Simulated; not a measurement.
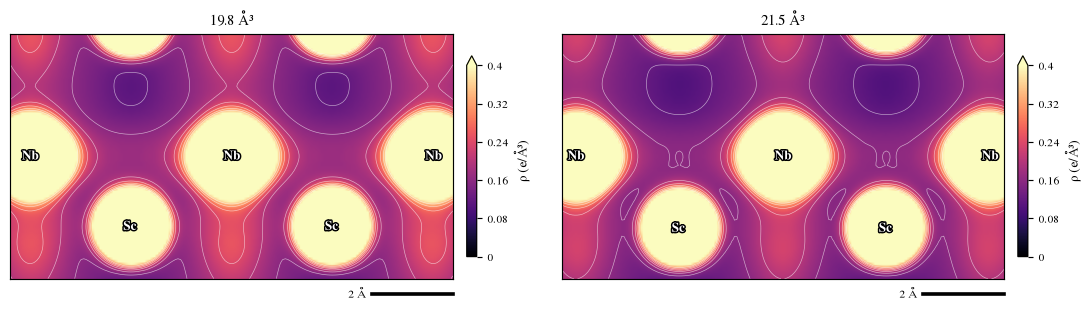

ScNb. The valence pseudo-density of cells scaled evenly to different volumes (given per atom above each panel), on the (110) plane of each (indices in the axes of the cell below), at one length scale and on one colour scale.

A structure from a database of computed crystals, not necessarily the ambient phase.

All numbers below come from Kohn-Sham DFT of a periodic cell, PBE, built-in PAW earlier set.

The largest cell:

```cif
data_structure
_symmetry_space_group_name_H-M 'P 1'
_symmetry_Int_Tables_number 1
_cell_length_a 3.1060
_cell_length_b 3.1060
_cell_length_c 5.1389
_cell_angle_alpha 90.000
_cell_angle_beta 90.000
_cell_angle_gamma 120.000
_cell_volume 42.93
loop_
_atom_site_label
_atom_site_type_symbol
_atom_site_fract_x
_atom_site_fract_y
_atom_site_fract_z
_atom_site_occupancy
Nb1 Nb 0.33333 0.66667 0.50000 1
Sc1 Sc 0.00000 0.00000 0.00000 1
```

| volume (Å³/atom) | Sc–Nb contact in the plane (Å) | ρ at its midpoint (e/Å³) | pressure (GPa) | 
| --- | --- | --- | --- |
| 19.82 | 3.051 | 0.182 | 4.3 | 
| 20.64 | 3.093 | ? | ? | 
| 21.47 | 3.133 | 0.164 | −3.9 | 

Question: What values belong in the row with question marks?

Answer: Over the known rows ln ρ falls by 1.27 per Å of Sc–Nb distance (the line through the two), which gives 0.173 e/Å³ at 3.093 Å; the calculation gives 0.173 e/Å³. For the pressure, a straight line in volume between the neighbouring rows gives 0.2 GPa; the calculation gives −0.2, lower because pressure rises ever faster on compression.

Timing: of two timed runs behind this (PBE single point; inputs of 2 atoms), the shorter took 6.9 s of wall time and the longer 7.8 s, on 2 threads of Arm Neoverse V2. Launch command: `dft run input.yaml --threads 2 --pin off --max-ram 5632MiB --backend cpu --events-out ev --progress --plain --runs-dir out`. The hosts were shared, so the times are rough. The program was a development build.
